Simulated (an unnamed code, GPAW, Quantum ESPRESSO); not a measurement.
# GaP: valence-band photoemission, part 9 of 9

Wanted: projected DOS of GaP, weighted into photoemission and X-ray emission spectra, at several levels of theory.

unnamed code, Quantum ESPRESSO 7.5 and GPAW 26.7.0; DFT, PBEsol, plane-wave PAW, default files, scalar-relativistic (the session's first sound run).

So far, gap on the path (eV): step 2 (the base run, PBEsol) 1.47; step 4 (with LDA) 1.44; step 8 (Quantum ESPRESSO: bands) 1.47; step 9 (GPAW, plane waves, PBEsol, GPAW) 1.49; step 10 (GPAW with atomic orbitals, PBEsol, GPAW) 1.56.

## (11) Other settings

This step: DFT, PBEsol, plane-wave PAW, default files, scalar-relativistic; changed: scf.mixing.preconditioner = "local_kerker", scf.occupations.method = "tetrahedron", hamiltonian.pseudopotentials = {"kind": "nc", "accuracy": "standard"} (unnamed code).

Some settings are changed to see whether the read-outs move.

File input.yaml:

```yaml
crystal:
  lattice:
    - [0.0, 2.72525, 2.72525]
    - [2.72525, 0.0, 2.72525]
    - [2.72525, 2.72525, 0.0]
  atoms:
    - { symbol: Ga, position: [0.0, 0.0, 0.0] }
    - { symbol: P, position: [0.75, 0.75, 0.75] }
kpoints:
  mp_grid: { grid: [10, 10, 10] }
scf:
  occupations: { method: tetrahedron }
  n_extra_bands: 8
  mixing: { preconditioner: local_kerker }
hamiltonian:
  xc: pbesol
  pseudopotentials: { kind: nc, accuracy: standard }
output:
  forces: true
  stress: true
  dos:
    projected: true
    de: 0.05
    e_range: [-36, 12]
    nscf_kmesh: { grid: [16, 16, 16] }
```

Run with:

```sh
$ dft run input.yaml --threads 2 --pin off --max-ram 6144MiB --backend cpu --events-out ev --progress --plain --runs-dir out
```

Numbers of over 12 decimals in the logs are rounded to 6 here.

Log:

```text
Warning: output.forces, output.stress, relax.cell or npt_langevin: where a Kohn–Sham band that disperses or a degenerate level is filled in part under the method tetrahedron, the forces or the stress that this run publishes need not agree with its energy (scf.occupations.method in the input reference, under Limitations); prefer a smearing scheme for the forces or the stress
[...]
Crystal: 2 atoms, lattice volume = 40.481 Å³
Basis set: ecut = 1088.45545 eV, 3287 PW (Γ), exchange–correlation on 90×90×90 points (8 copies of the dense FFT grid, shifted against one another)
Bands: 17, of which v1, the nominal top of the filled ones, is band 9 counted from 1 (8 counted from 0)
Symmetry: 24 space group operations
[...]
k-points: 47 of 1000 (time reversal used)
[...]
SCF iter   1: F=—  HF=-2266.928286 eV  |F-HF|=—  |Δ(HF+E_count)|=         —  Δρ=3.74e-2  dr2=5.85e-1  ethr=3.10e-3  ⟨swp⟩=6.0  Hψ=4998  notcnv=0
[...]
SCF iter   7: F=-2266.770024 eV  HF=-2266.770024 eV  |F-HF|=2.66e-9  |Δ(HF+E_count)|=   2.80e-7  Δρ=6.28e-6  dr2=5.45e-9  ethr=5.56e-10  ⟨swp⟩=8.6  Hψ=4002  notcnv=0
SCF 1 converged in 7 iterations: F = -2266.770024 eV  dr2 = 5.45e-9
[...]
SCF converged after 7 iterations
Stability not checked: this state was not tested for a lower state beside it, because cold or Methfessel-Paxton smearing, or corrected tetrahedra, fill the levels in a way that the test cannot read (fill_not_monotonic; see scf.lower_state_search)
Free energy (F): -2266.770024 eV
[...]
Internal energy: -2266.770024 eV  (E = F + TS)
E sigma→0 (E₀):  -2266.770024 eV
Fermi energy:    7.519754 eV
[...]
--- Stress (GPa, compression-positive) ---
       -0.487290       0.000000      -0.000000
       -0.000000      -0.487290       0.000000
        0.000000       0.000000      -0.487290
  P = ⅓ Tr σ = -0.4873 GPa (-4.873 kbar)
--- Band table (eV; the first three rows and the last of 47) ---
  k-point 0: bands = [... 5 lower, -5.0008, 7.5198, 7.5198, 7.5198, 9.2559, 11.3462, 11.3462, 11.3462, ... 4 higher]
  k-point 1: bands = [... 5 lower, -4.8701, 6.3136, 7.3631, 7.3631, 9.8410, 11.5852, 11.5852, 11.6592, ... 4 higher]
  k-point 2: bands = [... 5 lower, -4.4912, 4.4944, 7.0248, 7.0248, 9.7617, 12.0449, 12.0449, 12.9715, ... 4 higher]
  k-point 46: bands = [... 5 lower, -1.9219, 0.9064, 3.9723, 4.1082, 11.5027, 11.7050, 14.2427, 14.2552, ... 4 higher]
```

The job ended after 14 s (2 threads of Arm Neoverse V2, shared host; peak memory 0.47 GiB; 27 s of CPU time).

Numbers from this step:

```
free energy                                    : -2266.7700 eV
Fermi energy                                   : 7.520 eV
pressure                                       : -0.4873 GPa
gap on the k-mesh                              : 1.485 eV
share of occupied states in no projected shell : 0.0023 of the occupied states in the window
```

The two runs compared:

```
              quantity  this run  base run  difference
gap on the k-mesh (eV)    1.4852    1.4813     0.00386
```

The gap on the k-mesh moves by 0.00 eV at most against the base run, so this change doesn't matter for them.

## (12) One cell, several programs

Same cell, functional and SCF mesh; potentials, basis and cutoffs are each program's own. Levels count from each run's own zero. The LCAO run uses a double-zeta polarised basis, which isn't converged: its levels can miss those of plane waves by tenths of an eV or more, filled ones included.

```
            quantity  unnamed   QE  GPAW  GPAW LCAO
gap on the path (eV)    1.47  1.47  1.49       1.56
```

## (13) Other settings

This step: DFT, PBEsol, plane-wave PAW, default files, scalar-relativistic; changed: kpoints.mp_grid.grid = [5, 5, 5] (unnamed code).

Other settings are tried.

input.yaml, the sections that differ from step 11:

```yaml
kpoints:
  mp_grid: { grid: [5, 5, 5] }
scf:
  occupations: { method: fermi_dirac, width: 0.02 }
  n_extra_bands: 8
hamiltonian:
  xc: pbesol
  pseudopotentials: { kind: paw }
# crystal, output: as in step 11
```

Log:

```text
[...]
Crystal: 2 atoms, lattice volume = 40.481 Å³
Basis set: ecut = 420 eV, 749 PW (Γ), exchange–correlation on 54×54×54 points (8 copies of the dense FFT grid, shifted against one another)
Bands: 17, of which v1, the nominal top of the filled ones, is band 9 counted from 1 (8 counted from 0)
Symmetry: 24 space group operations
[...]
k-points: 10 of 125 (time reversal used)
[...]
SCF iter   1: F=—  HF=-4484.011384 eV  |F-HF|=—  |Δ(HF+E_count)|=         —  Δρ=3.39e-3  dr2=8.27e-3  ethr=1.77e-3  ⟨swp⟩=6.5  Hψ=1101  notcnv=0
[...]
SCF iter   6: F=-4484.007932 eV  HF=-4484.007932 eV  |F-HF|=2.68e-9  |Δ(HF+E_count)|=   1.55e-7  Δρ=6.85e-6  dr2=2.66e-8  ethr=5.56e-10  ⟨swp⟩=8.6  Hψ=1048  notcnv=0
SCF 1 converged in 6 iterations: F = -4484.007932 eV  dr2 = 2.66e-8
[...]
SCF converged after 6 iterations
Free energy (F): -4484.007932 eV
[...]
Internal energy: -4484.007932 eV  (E = F + TS)
E sigma→0 (E₀):  -4484.007932 eV
Fermi energy:    7.740952 eV
[...]
--- Stress (GPa, compression-positive) ---
       -0.441532      -0.000000      -0.000000
       -0.000000      -0.441532       0.000000
        0.000000       0.000000      -0.441532
  P = ⅓ Tr σ = -0.4415 GPa (-4.415 kbar)
--- Band table (eV; the first three rows and the last of 10) ---
  k-point 0: bands = [... 5 lower, -5.5105, 7.0136, 7.0136, 7.0136, 8.7525, 10.8187, 10.8187, 10.8187, ... 4 higher]
  k-point 1: bands = [... 5 lower, -5.0004, 3.9832, 6.5160, 6.5160, 9.2480, 11.5190, 11.5190, 12.4593, ... 4 higher]
  k-point 2: bands = [... 5 lower, -3.7658, 0.8972, 5.9601, 5.9601, 8.6706, 11.6920, 11.6920, 14.9927, ... 4 higher]
  k-point 9: bands = [... 5 lower, -2.8034, 0.7431, 3.3158, 4.2851, 10.9696, 11.4509, 12.2722, 15.4148, ... 4 higher]
```

Elapsed: 3.4 s, on 2 threads; peak memory 0.3 GiB; 6.5 s of CPU time.

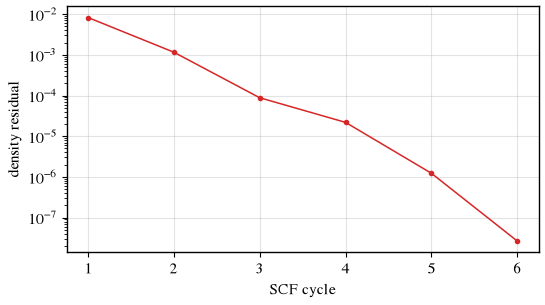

Residual by cycle in this run.

The run finished with changed settings (kpoints.mp_grid.grid = [5, 5, 5]); it serves as a test.

The two runs compared:

```
                    quantity  this run  sound run  difference
            free energy (eV)   -4484.0    -4484.1      0.0486
energy at zero smearing (eV)   -4484.0    -4484.1      0.0486
           Fermi energy (eV)    7.7410     7.7265      0.0145
              pressure (GPa)  -0.44153   -0.55361       0.112
      gap on the k-mesh (eV)    1.4686     1.4813     -0.0127
```

One result that differs is the pressure, -0.442 GPa against -0.554 GPa.

## (14) Outcome

```json
{"least gap on the mesh and the path": "1.47 eV", "strongest listed peak within 13 eV of the zero, at 1486.7 eV": "10.2 eV binding, mostly P 3s", "strongest listed peak within 13 eV of the zero, at 21.2 eV": "2.4 eV binding, mostly P 3p", "PBEsol (7.5 s on 2 threads)": "gap 1.47 eV, highest Al Kα peak within 13 eV at 10.2 eV (P 3s)", "spin–orbit (36 s on 2 threads)": "gap 1.44 eV, highest Al Kα peak within 13 eV at 10.2 eV (P 3s)", "LDA (6.8 s on 2 threads)": "gap 1.44 eV, highest Al Kα peak within 13 eV at 10.2 eV (P 3s)", "qe": "gap 1.47 eV, highest Al Kα peak within 13 eV at 10.3 eV (P 3s)", "other settings (14 s on 2 threads)": "gap 1.49 eV, highest Al Kα peak within 13 eV at 10.3 eV (P 3s)"}
```

In words: GaP is an insulator or semiconductor at the base level (gap 1.47 eV), and its valence spectrum changes with photon energy as the shells' cross sections do. At 21.2 eV the valence spectrum has its highest listed peaks within 10.8 eV at 2.4 eV (P 3p), 3.6 eV (P 3p), 6.4 eV (P 3p) and 9.9 eV (Ga 4p). At 1486.7 eV the valence spectrum has its highest listed peaks within 13 eV at 2.5 eV (mixed, P 3p leading), 6.4 eV (Ga 4s) and 10.2 eV (P 3s), and the deeper Ga 3d line at 14.5 eV is higher still (without the spin–orbit splitting that a measurement shows). The shell named is the one with most of the intensity, cross sections included, not always the one with most states there. In the main run, from 1486.7 eV towards hard X-rays the Ga 4s share grows by 17 points, as its cross section falls more slowly with photon energy than those of the shells it gains on. With spin-orbit coupling on, the gap on the path moves from 1.47 to 1.44 eV. With LDA, the gap on the path moves from 1.47 to 1.44 eV. The plane-wave programs agree on the gap on the path to 0.02 eV. At 21.2 eV the area is led by P 3p (67 %), at 5950 eV by Ga 3d (53 %), a shell that the model's window at 21.2 eV leaves out. These are Kohn–Sham levels; self-energy shifts and satellites are missing. Semilocal functionals underbind filled localised shells, so the Ga 3d peak should lie deeper in a measurement, and spin–orbit coupling splits d and f lines of heavy atoms. Each run has its own recipe for the spectra (widths, photon energies, in some runs the light), so peak heights and places can differ between runs for that reason too. Semilocal Kohn–Sham gaps are too small as a rule.

[Logs are printed without paths, hosts, clocks, repeated set-up lines and the standing remarks that a program may print on its own settings, such as how far it seeks lower states.]

[Hosts, paths, dates, database ids (printed as entryN), source tags and the programs' standing remarks are cut or masked in the printed files.]

[Maps of the electrostatic potential energy from the unnamed code leave out the sawtooth potential of an applied field or a dipole correction, so their vacuum need not be flat; work functions include it.]

[Peak lists hold at most the 14 tallest peaks of each spectrum; further lines can be left out.]
